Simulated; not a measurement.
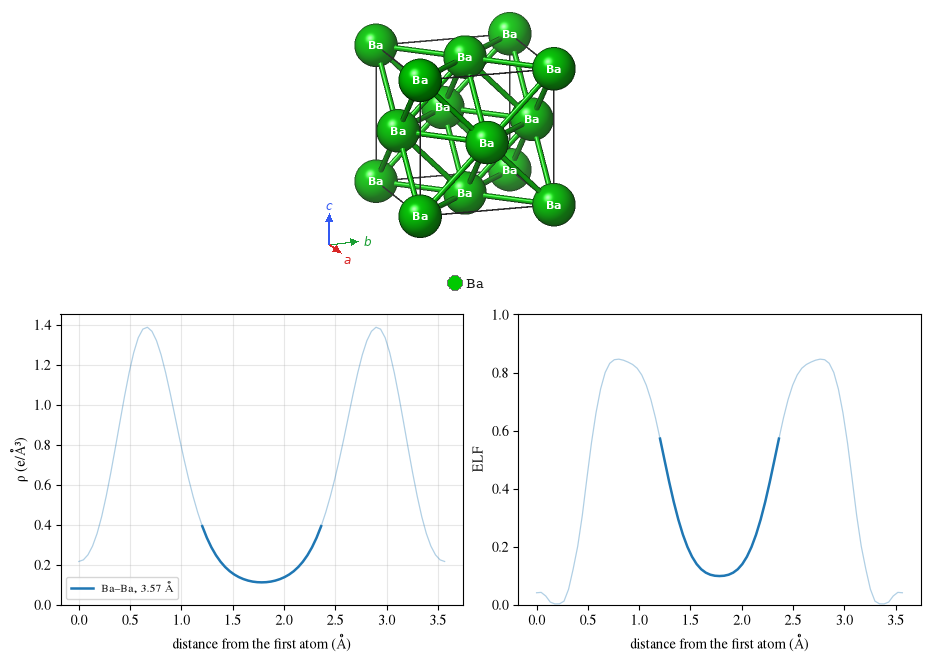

Ba. Valence electron density and ELF along straight lines between neighbouring atoms. Thin, pale parts lie inside the atomic spheres. The structure is drawn too.

Space group Fm-3m; a structure from a database of computed crystals, not necessarily the ambient phase; computed pressure about 10 GPa in this cell.

Computed with DFT, PBEsol, PAW with the program's default frozen-core files, scalar-relativistic; relaxation of cell and atoms.

Core electrons are frozen (PAW), and the valence fields are smoothed inside the atomic spheres.

Input file:

```
crystal:
  lattice:
    - [0.0, 3.08137964435, 3.08137964435]
    - [3.08137964435, 0.0, 3.08137964435]
    - [3.08137964435, 3.08137964435, 0.0]
  atoms:
    - { symbol: Ba, position: [0.0, 0.0, 0.0] }
kpoints:
  mp_grid: { grid: [16, 16, 16] }
scf:
  occupations: { method: fermi_dirac, width: 0.05 }
hamiltonian:
  xc: pbesol
  pseudopotentials: { kind: paw }
relax:
  f_tol: 0.002
  max_steps: 80
  cell: { p_target: 10 }
output:
  forces: true
  stress: true
  write_density: true
  write_potential: true
  elf: true
  volumetric_format: npy
```

Launched as:

```sh
dft run input.yaml --threads 1 --pin off --max-ram 3072MiB --backend cpu --events-out ev --progress --plain --runs-dir out
```

Below, planes, directions and counts refer to the conventional cell (a = 5.04 Å, b = 5.04 Å, c = 5.04 Å, α = 90.00°, β = 90.00°, γ = 90.00°).

The fields are those of the run's last geometry, not of the input's.

What can be read from the curves?

Answer. Ba–Ba (3.57 Å): ρ at the midpoint is about 0.11 e/Å³; the ELF is about 0.10 at the midpoint: no shared electron pair shows on this line.

The PBEsol relaxation behind this took 16 s of wall time on one thread of Intel Xeon 6975P-C (Granite Rapids), with a peak memory of 0.46 GiB. The host was shared, so the time is rough. The program was a development build.
